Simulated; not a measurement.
# SiP (quartet): the correlation ladder at distance Si1–P2 = 3.721 Å, 6-31G

Aim: climb from Hartree-Fock through coupled cluster and multireference methods for SiP (quartet) at one geometry and basis, and see what each rung misses.

The runs use an electronic-structure code, Gaussian basis; 6-31G, core rule «outside noble gas», up to 10 orbitals frozen.

The runs, in order: UHF; CCSD(T) on ROHF; CCSD(T) on UHF; BCCD(T) on ROHF; CISD; CCSDT(Q) on ROHF; CCSDT(Q) on UHF; CISDTQ; CCSDTQ on ROHF; CCSDTQ on UHF; CASSCF and MRCISD+Q, 5 electrons in 5 orbitals; CASSCF and NEVPT2, 5 electrons in 5 orbitals; CASSCF and MRCISD+Q, 9 electrons in 8 orbitals; CASSCF and NEVPT2, 9 electrons in 8 orbitals; Full CI.

25 further runs of the same task are left out: 19 that didn't finish, 6 set aside as unsound or not needed.

## Step 1: The system

The geometry derives from a PBE0/def2-TZVP stationary point (not a proven minimum). One bond is set to the value named and the two fragments are kept rigid.

2 atoms, charge 0, spin multiplicity 4.

Atoms are counted from 1 here; the program's logs count them from 0.

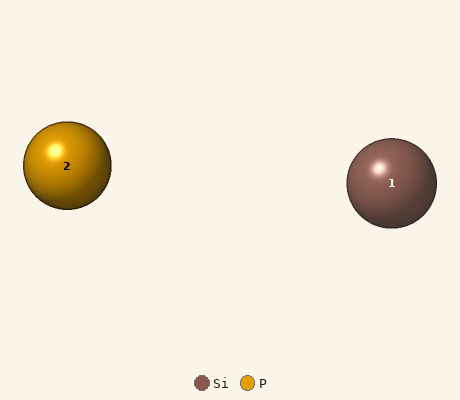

The geometry (silicon brown, phosphorus amber); atoms are numbered from 1 in the order of the file.

Geometry (Å):

```xyz
2
PSi
Si    0.0000    0.0000    0.0000
P     0.0000    0.0000    3.7210
```

In the tables R marks a restricted open-shell determinant and U an unrestricted one; 'pair' is the active space of 5 electrons in 5 orbitals; 'valence' is the active space of 9 electrons in 8 orbitals; energies count from the table's Hartree-Fock row.

## Step 2: UHF

in.yaml

```yaml
crystal:
  periodic: [false, false, false]
  atoms:
    - {symbol: Si, position_ang: [0.000000, 0.000000, 0.000000]}
    - {symbol: P, position_ang: [0.000000, 0.000000, 3.721000]}
basis:
  gaussian: {orbitals: 6-31G}
magnetization: {spin_polarized: true, initial_magnetization: 3}
hamiltonian: {xc: hf}
output: {orbitals: {seedname: orbitals}}
```

The run is started by

```sh
$ dft run in.yaml --threads 1 --pin off --events-out ev --progress --plain --max-ram 2393MiB
```

The log of the run:

```text
Functional definition: HF
  name "HF"
  cite "Fock, Z. Phys. 61, 126 (1930) doi:10.1007/BF01340294"
  parent pbe
  exchange = exact_x
  correlation = 0
280 factors; integrals over basis functions are off by at most 1.9e-4 eV
mean field evaluation 1: about -17126.8675 eV, gradient 8.0e0 eV
mean field evaluation 2: about -17126.8689 eV, gradient 8.0e0 eV
mean field evaluation 4: about -17128.3948 eV, gradient 2.5e0 eV
mean field evaluation 8: about -17128.2371 eV, gradient 2.7e0 eV
mean field evaluation 16: about -17129.5375 eV, gradient 8.6e-6 eV
mean field evaluation 32: about -17129.4985 eV, gradient 1.3e-1 eV
mean field evaluation 64: about -17129.5069 eV, gradient 7.7e-1 eV
mean field evaluation 96: about -17126.3316 eV, gradient 4.9e-1 eV
mean field evaluation 128: about -17128.7735 eV, gradient 8.8e-1 eV
mean field evaluation 160: about -17128.5344 eV, gradient 8.4e-3 eV
mean field evaluation 192: about -17128.6869 eV, gradient 2.1e0 eV
mean field evaluation 224: about -17128.7917 eV, gradient 1.2e-5 eV
mean field evaluation 256: about -17127.6536 eV, gradient 1.7e-3 eV
mean field evaluation 288: about -17126.0740 eV, gradient 7.6e-2 eV
mean field -17129.53753672 eV, -629.4988936570 hartree, gradient 8.9e-6 eV, S^2 4.654362; 15 other end points of the search recorded, 0 dependent functions left out
reference -17129.53753672 eV, -629.4988936570 hartree; 16, 13 occupied and 10, 13 virtual orbitals, 280 factors
Total energy: -17129.53753672 eV, -629.4988936570 hartree
```

Run time: 0.81 s. Hardware: 1 thread of Arm Neoverse V2, shared host.

From the report: ⟨S²⟩ of the determinant 4.654 (pure quartet: 3.75). The determinant is far from a pure spin state, so its energy mixes those of several spin states (harmless only where they are near-degenerate, as at dissociation).

## Step 3: CCSD(T) on ROHF

in.yaml

```yaml
crystal:
  periodic: [false, false, false]
  atoms:
    - {symbol: Si, position_ang: [0.000000, 0.000000, 0.000000]}
    - {symbol: P, position_ang: [0.000000, 0.000000, 3.721000]}
basis:
  gaussian: {orbitals: 6-31G}
magnetization: {spin_polarized: false, initial_magnetization: 3}
correlation: {method: ccsd_t, electrons: outside_noble_gas}
```

Launched as before.

The log of the run, shortened:

```text
Functional definition: HF
  name "HF"
  cite "Fock, Z. Phys. 61, 126 (1930) doi:10.1007/BF01340294"
  parent pbe
[...]
280 factors; integrals over basis functions are off by at most 1.9e-4 eV
[...]
mean field -17128.42767772 eV, -629.4581070911 hartree, gradient 2.9e-6 eV, S^2 3.750000; 21 other end points of the search recorded, 0 dependent functions left out
[...]
determinant -17128.42767772 eV, -629.4581070911 hartree, with singles and doubles -17130.00729541 eV, -629.5161569702 hartree
determinant -17128.28241575 eV, -629.4527688119 hartree, with singles and doubles -17129.89972962 eV, -629.5122040005 hartree
determinant -17127.97759848 eV, -629.4415669839 hartree, with singles and doubles -17130.87777931 eV, -629.5481466635 hartree
determinant -17127.97759848 eV, -629.4415669839 hartree, with singles and doubles -17130.87777988 eV, -629.5481466847 hartree
[...]
determinant -17127.97759848 eV, -629.4415669839 hartree, with singles and doubles -17131.02139412 eV, -629.5534244107 hartree
determinant -17127.97759848 eV, -629.4415669839 hartree, with singles and doubles -17131.02138921 eV, -629.5534242300 hartree
unrestricted determinant -17129.53753672 eV, -629.4988936570 hartree, S^2 4.6544
10 core orbitals not correlated: weight in the atoms' cores, before any rotation towards them, 1.000 or more for the frozen orbitals, at most 0.000 for the correlated occupied ones
reference -17127.97759848 eV, -629.4415669839 hartree; 6, 3 occupied and 10, 13 virtual orbitals, 280 factors
second order -1.75221307 eV of doubles, -0.01662022 eV of singles
cycle   1  -2.11693937 eV  change   -5.4e-1 eV  update   1.2e-1
[...]
cycle  24  -3.04379035 eV  change    6.7e-6 eV  update   3.5e-6
perturbative correction -0.19403976 eV, -0.0071308298 hartree
WARN: these amplitudes may be one of several solutions (largest doubles amplitude 0.48, level shift 1.45 eV)
Total energy: -17131.21542859 eV, -629.5605550460 hartree
```

Wall time 4.1 s (1 thread of Arm Neoverse V2, shared host).

From the report: correlation -3.2378 eV; T1 0.082; largest double amplitude 0.48. The report flags that the cluster equations may have other roots.

## Step 4: CCSD(T) on UHF

Edit in.yaml of step 3 so:

```diff
@@ -7,3 +7,3 @@
   gaussian: {orbitals: 6-31G}
-magnetization: {spin_polarized: false, initial_magnetization: 3}
+magnetization: {spin_polarized: true, initial_magnetization: 3}
 correlation: {method: ccsd_t, electrons: outside_noble_gas}
```

Same command.

The log of the run, shortened:

```text
Functional definition: HF
  name "HF"
  cite "Fock, Z. Phys. 61, 126 (1930) doi:10.1007/BF01340294"
  parent pbe
[...]
280 factors; integrals over basis functions are off by at most 1.9e-4 eV
[...]
mean field -17129.53753672 eV, -629.4988936570 hartree, gradient 3.0e-6 eV, S^2 4.654362; 37 other end points of the search recorded, 0 dependent functions left out
determinant -17129.53753672 eV, -629.4988936570 hartree, with singles and doubles -17130.99372516 eV, -629.5524075951 hartree
determinant -17129.49618949 eV, -629.4973741742 hartree, with singles and doubles -17131.01694082 eV, -629.5532607549 hartree
determinant -17129.28823538 eV, -629.4897320018 hartree, with singles and doubles -17130.86274861 eV, -629.5475942954 hartree
determinant -17128.84894280 eV, -629.4735882969 hartree, with singles and doubles -17130.81997025 eV, -629.5460222199 hartree
[...]
determinant -17128.84894280 eV, -629.4735882969 hartree, with singles and doubles -17131.00186372 eV, -629.5527066817 hartree
determinant -17128.79168501 eV, -629.4714841120 hartree, with singles and doubles -17130.97490808 eV, -629.5517160801 hartree
determinant -17127.97280496 eV, -629.4413908254 hartree, with singles and doubles -17130.78719541 eV, -629.5448177667 hartree
10 core orbitals not correlated: weight in the atoms' cores, before any rotation towards them, 1.000 or more for the frozen orbitals, at most 0.000 for the correlated occupied ones
reference -17129.53753672 eV, -629.4988936570 hartree; 6, 3 occupied and 10, 13 virtual orbitals, 280 factors
second order -0.79506165 eV of doubles, -0.00000000 eV of singles
cycle   1  -1.53795030 eV  change    1.1e-6 eV  update   6.3e-6
[...]
cycle   7  -1.53790695 eV  change    2.3e-6 eV  update   2.1e-6
perturbative correction -0.08661411 eV, -0.0031830098 hartree
Total energy: -17131.16205778 eV, -629.5585937046 hartree
```

It took 3.9 s on 1 thread of Arm Neoverse V2, shared host.

From the report: ⟨S²⟩ of the determinant 4.654 (pure quartet: 3.75); correlation -1.6245 eV; T1 0.044; largest double amplitude 0.47. The determinant is far from a pure spin state, so its energy mixes those of several spin states (harmless only where they are near-degenerate, as at dissociation).

## Step 5: BCCD(T) on ROHF

in.yaml

```yaml
crystal:
  periodic: [false, false, false]
  atoms:
    - {symbol: Si, position_ang: [0.000000, 0.000000, 0.000000]}
    - {symbol: P, position_ang: [0.000000, 0.000000, 3.721000]}
basis:
  gaussian: {orbitals: 6-31G}
magnetization: {spin_polarized: false, initial_magnetization: 3}
correlation: {method: bccd_t, electrons: outside_noble_gas}
```

Launched as before.

The log of the run, shortened:

```text
Functional definition: HF
  name "HF"
  cite "Fock, Z. Phys. 61, 126 (1930) doi:10.1007/BF01340294"
  parent pbe
[...]
280 factors; integrals over basis functions are off by at most 1.9e-4 eV
[...]
mean field -17128.42767772 eV, -629.4581070911 hartree, gradient 2.9e-6 eV, S^2 3.750000; 21 other end points of the search recorded, 0 dependent functions left out
[...]
determinant -17128.42767772 eV, -629.4581070911 hartree, with singles and doubles -17130.00729541 eV, -629.5161569702 hartree
determinant -17128.28241575 eV, -629.4527688119 hartree, with singles and doubles -17129.89972962 eV, -629.5122040005 hartree
determinant -17127.97759848 eV, -629.4415669839 hartree, with singles and doubles -17130.87777931 eV, -629.5481466635 hartree
determinant -17127.97759848 eV, -629.4415669839 hartree, with singles and doubles -17130.87777988 eV, -629.5481466847 hartree
[...]
determinant -17127.97759848 eV, -629.4415669839 hartree, with singles and doubles -17131.02139412 eV, -629.5534244107 hartree
determinant -17127.97759848 eV, -629.4415669839 hartree, with singles and doubles -17131.02138921 eV, -629.5534242300 hartree
unrestricted determinant -17129.53753672 eV, -629.4988936570 hartree, S^2 4.6544
10 core orbitals not correlated: weight in the atoms' cores, before any rotation towards them, 1.000 or more for the frozen orbitals, at most 0.000 for the correlated occupied ones
reference -17127.97759848 eV, -629.4415669839 hartree; 6, 3 occupied and 10, 13 virtual orbitals, 280 factors
second order -1.75221307 eV of doubles, -0.01662022 eV of singles
cycle   1  -3.12842075 eV  change   -8.5e-2 eV  update   5.9e-2
[...]
cycle  23  -3.08748974 eV  change    6.8e-7 eV  update   3.8e-6
perturbative correction -0.09784631 eV, -0.0035957855 hartree
WARN: these amplitudes may be one of several solutions (largest doubles amplitude 0.46, level shift 1.45 eV)
Total energy: -17131.16293452 eV, -629.5586259245 hartree
```

Wall time 4.2 s (1 thread of Arm Neoverse V2, shared host).

From the report: correlation -3.1853 eV; largest double amplitude 0.46. The report flags that the cluster equations may have other roots.

## Step 6: CISD

Edit in.yaml of step 5 so:

```diff
@@ -8,2 +8,2 @@
 magnetization: {spin_polarized: false, initial_magnetization: 3}
-correlation: {method: bccd_t, electrons: outside_noble_gas}
+correlation: {active_space: {ras: {orbitals: [3, 3, 10], electrons: 9, max_holes: 2, max_particles: 2}, fixed_orbitals: true}}
```

The command is unchanged.

The log of the run, shortened:

```text
Functional definition: HF
  name "HF"
  cite "Fock, Z. Phys. 61, 126 (1930) doi:10.1007/BF01340294"
  parent pbe
[...]
280 factors; integrals over basis functions are off by at most 1.9e-4 eV
[...]
mean field -17128.42767772 eV, -629.4581070911 hartree, gradient 2.9e-6 eV, S^2 3.750000; 16 other end points of the search recorded, 0 dependent functions left out
reference -17128.42767772 eV, -629.4581070911 hartree; 16, 13 occupied and 10, 13 virtual orbitals, 280 factors
state -17130.34391703 eV, -629.5285275868 hartree
Total energy: -17130.34391703 eV, -629.5285275868 hartree
```

Run time: 1.8 s. Hardware: 1 thread of Arm Neoverse V2, shared host.

From the report: 3,010 determinants.

## Step 7: CCSDT(Q) on ROHF

Edit in.yaml of step 6 so:

```diff
@@ -8,2 +8,2 @@
 magnetization: {spin_polarized: false, initial_magnetization: 3}
-correlation: {active_space: {ras: {orbitals: [3, 3, 10], electrons: 9, max_holes: 2, max_particles: 2}, fixed_orbitals: true}}
+correlation: {method: ccsdt_q, electrons: outside_noble_gas}
```

The command is unchanged.

The log of the run, shortened:

```text
Functional definition: HF
  name "HF"
  cite "Fock, Z. Phys. 61, 126 (1930) doi:10.1007/BF01340294"
  parent pbe
[...]
486 factors; integrals over basis functions are off by at most 2.9e-8 eV
[...]
mean field -17128.42776588 eV, -629.4581103306 hartree, gradient 3.5e-6 eV, S^2 3.750000; 22 other end points of the search recorded, 0 dependent functions left out
[...]
determinant -17128.42776588 eV, -629.4581103306 hartree, with singles and doubles -17130.00736174 eV, -629.5161594077 hartree
determinant -17128.28251980 eV, -629.4527726357 hartree, with singles and doubles -17129.89981110 eV, -629.5122069948 hartree
determinant -17127.97765596 eV, -629.4415690965 hartree, with singles and doubles -17130.87782042 eV, -629.5481481745 hartree
determinant -17127.97765596 eV, -629.4415690965 hartree, with singles and doubles -17130.87782232 eV, -629.5481482442 hartree
[...]
determinant -17127.97765596 eV, -629.4415690965 hartree, with singles and doubles -17131.02143217 eV, -629.5534258088 hartree
determinant -17127.97765596 eV, -629.4415690965 hartree, with singles and doubles -17131.02142644 eV, -629.5534255983 hartree
unrestricted determinant -17129.53762415 eV, -629.4988968697 hartree, S^2 4.6544
10 core orbitals not correlated: weight in the atoms' cores, before any rotation towards them, 1.000 or more for the frozen orbitals, at most 0.000 for the correlated occupied ones
reference -17127.97765596 eV, -629.4415690965 hartree; 6, 3 occupied and 10, 13 virtual orbitals, 486 factors
second order -1.75225047 eV of doubles, -0.01662021 eV of singles
cycle   1  -2.11693747 eV  change   -5.4e-1 eV  update   1.2e-1
[...]
cycle  38  -3.21843602 eV  change    2.8e-7 eV  update   4.0e-7
perturbative correction -0.01340128 eV, -0.0004924880 hartree
WARN: these amplitudes may be one of several solutions (largest doubles amplitude 0.58, level shift 1.45 eV)
Total energy: -17131.20949326 eV, -629.5603369266 hartree
```

Run time: 8 s. Hardware: 1 thread of Arm Neoverse V2, shared host.

From the report: correlation -3.2318 eV; T1 0.063; largest double amplitude 0.58. The report flags that the cluster equations may have other roots.

## Step 8: CCSDT(Q) on UHF

Edit in.yaml of step 7 so:

```diff
@@ -7,3 +7,3 @@
   gaussian: {orbitals: 6-31G}
-magnetization: {spin_polarized: false, initial_magnetization: 3}
+magnetization: {spin_polarized: true, initial_magnetization: 3}
 correlation: {method: ccsdt_q, electrons: outside_noble_gas}
```

Same command.

The log of the run, shortened:

```text
Functional definition: HF
  name "HF"
  cite "Fock, Z. Phys. 61, 126 (1930) doi:10.1007/BF01340294"
  parent pbe
[...]
486 factors; integrals over basis functions are off by at most 2.9e-8 eV
[...]
mean field -17129.53762415 eV, -629.4988968697 hartree, gradient 3.2e-6 eV, S^2 4.654364; 37 other end points of the search recorded, 0 dependent functions left out
determinant -17129.53762415 eV, -629.4988968697 hartree, with singles and doubles -17130.99378070 eV, -629.5524096363 hartree
determinant -17129.49627507 eV, -629.4973773192 hartree, with singles and doubles -17131.01701689 eV, -629.5532635505 hartree
determinant -17129.28833818 eV, -629.4897357795 hartree, with singles and doubles -17130.86287850 eV, -629.5475990691 hartree
determinant -17128.84904315 eV, -629.4735919848 hartree, with singles and doubles -17130.82004536 eV, -629.5460249800 hartree
[...]
determinant -17128.84904315 eV, -629.4735919848 hartree, with singles and doubles -17131.00189957 eV, -629.5527079990 hartree
determinant -17128.79179358 eV, -629.4714881020 hartree, with singles and doubles -17130.97499668 eV, -629.5517193360 hartree
determinant -17127.97286378 eV, -629.4413929869 hartree, with singles and doubles -17130.78722014 eV, -629.5448186756 hartree
10 core orbitals not correlated: weight in the atoms' cores, before any rotation towards them, 1.000 or more for the frozen orbitals, at most 0.000 for the correlated occupied ones
reference -17129.53762415 eV, -629.4988968697 hartree; 6, 3 occupied and 10, 13 virtual orbitals, 486 factors
second order -0.79508129 eV of doubles, -0.00000000 eV of singles
cycle   1  -1.05757203 eV  change   -2.6e-1 eV  update   6.0e-2
[...]
cycle  37  -1.66397450 eV  change   -7.2e-7 eV  update   6.4e-7
perturbative correction -0.00762657 eV, -0.0002802712 hartree
WARN: these amplitudes may be one of several solutions (largest doubles amplitude 0.56, level shift 0.00 eV)
Total energy: -17131.20922522 eV, -629.5603270761 hartree
```

It took 6.5 s on 1 thread of Arm Neoverse V2, shared host.

From the report: ⟨S²⟩ of the determinant 4.654 (pure quartet: 3.75); correlation -1.6716 eV; T1 0.066; largest double amplitude 0.56. The determinant is far from a pure spin state, so its energy mixes those of several spin states (harmless only where they are near-degenerate, as at dissociation). The report flags that the cluster equations may have other roots.

## Step 9: CISDTQ

in.yaml

```yaml
crystal:
  periodic: [false, false, false]
  atoms:
    - {symbol: Si, position_ang: [0.000000, 0.000000, 0.000000]}
    - {symbol: P, position_ang: [0.000000, 0.000000, 3.721000]}
basis:
  gaussian: {orbitals: 6-31G}
magnetization: {spin_polarized: false, initial_magnetization: 3}
correlation: {active_space: {ras: {orbitals: [3, 3, 10], electrons: 9, max_holes: 4, max_particles: 4}, fixed_orbitals: true}}
```

Same command.

The log of the run, shortened:

```text
Functional definition: HF
  name "HF"
  cite "Fock, Z. Phys. 61, 126 (1930) doi:10.1007/BF01340294"
  parent pbe
[...]
280 factors; integrals over basis functions are off by at most 1.9e-4 eV
[...]
mean field -17128.42767772 eV, -629.4581070911 hartree, gradient 2.9e-6 eV, S^2 3.750000; 16 other end points of the search recorded, 0 dependent functions left out
reference -17128.42767772 eV, -629.4581070911 hartree; 16, 13 occupied and 10, 13 virtual orbitals, 280 factors
state -17131.19057935 eV, -629.5596418529 hartree
Total energy: -17131.19057935 eV, -629.5596418529 hartree
```

It took 12 s on 1 thread of Arm Neoverse V2, shared host.

From the report: 180,908 determinants.

## Step 10: CCSDTQ on ROHF

Edit in.yaml of step 9 so:

```diff
@@ -8,2 +8,2 @@
 magnetization: {spin_polarized: false, initial_magnetization: 3}
-correlation: {active_space: {ras: {orbitals: [3, 3, 10], electrons: 9, max_holes: 4, max_particles: 4}, fixed_orbitals: true}}
+correlation: {method: ccsdtq, electrons: outside_noble_gas}
```

Same command.

The log of the run, shortened:

```text
Functional definition: HF
  name "HF"
  cite "Fock, Z. Phys. 61, 126 (1930) doi:10.1007/BF01340294"
  parent pbe
[...]
486 factors; integrals over basis functions are off by at most 2.9e-8 eV
[...]
mean field -17128.42776588 eV, -629.4581103306 hartree, gradient 3.5e-6 eV, S^2 3.750000; 22 other end points of the search recorded, 0 dependent functions left out
[...]
determinant -17128.42776588 eV, -629.4581103306 hartree, with singles and doubles -17130.00736174 eV, -629.5161594077 hartree
determinant -17128.28251980 eV, -629.4527726357 hartree, with singles and doubles -17129.89981110 eV, -629.5122069948 hartree
determinant -17127.97765596 eV, -629.4415690965 hartree, with singles and doubles -17130.87782042 eV, -629.5481481745 hartree
determinant -17127.97765596 eV, -629.4415690965 hartree, with singles and doubles -17130.87782232 eV, -629.5481482442 hartree
[...]
determinant -17127.25132577 eV, -629.4148769540 hartree, with singles and doubles -17128.91184406 eV, -629.4758998757 hartree
determinant -17127.97765596 eV, -629.4415690965 hartree, with singles and doubles -17131.02143217 eV, -629.5534258088 hartree
determinant -17127.97765596 eV, -629.4415690965 hartree, with singles and doubles -17131.02142644 eV, -629.5534255983 hartree
unrestricted determinant -17129.53762415 eV, -629.4988968697 hartree, S^2 4.6544
10 core orbitals not correlated: weight in the atoms' cores, before any rotation towards them, 1.000 or more for the frozen orbitals, at most 0.000 for the correlated occupied ones
reference -17127.97765596 eV, -629.4415690965 hartree; 6, 3 occupied and 10, 13 virtual orbitals, 486 factors
second order -1.75225047 eV of doubles, -0.01662021 eV of singles
cycle   1  -2.11693747 eV  change   -5.4e-1 eV  update   1.2e-1
[...]
cycle  47  -3.22998016 eV  change    4.5e-7 eV  update   6.8e-7
WARN: these amplitudes may be one of several solutions (largest doubles amplitude 0.58, level shift 1.45 eV)
Total energy: -17131.20763612 eV, -629.5602686780 hartree
```

It took 38 s on 1 thread of Arm Neoverse V2, shared host; peak memory 0.25 GiB.

From the report: correlation -3.2300 eV; T1 0.062; largest double amplitude 0.58. The report flags that the cluster equations may have other roots.

(Continued in part 2 of 2.)
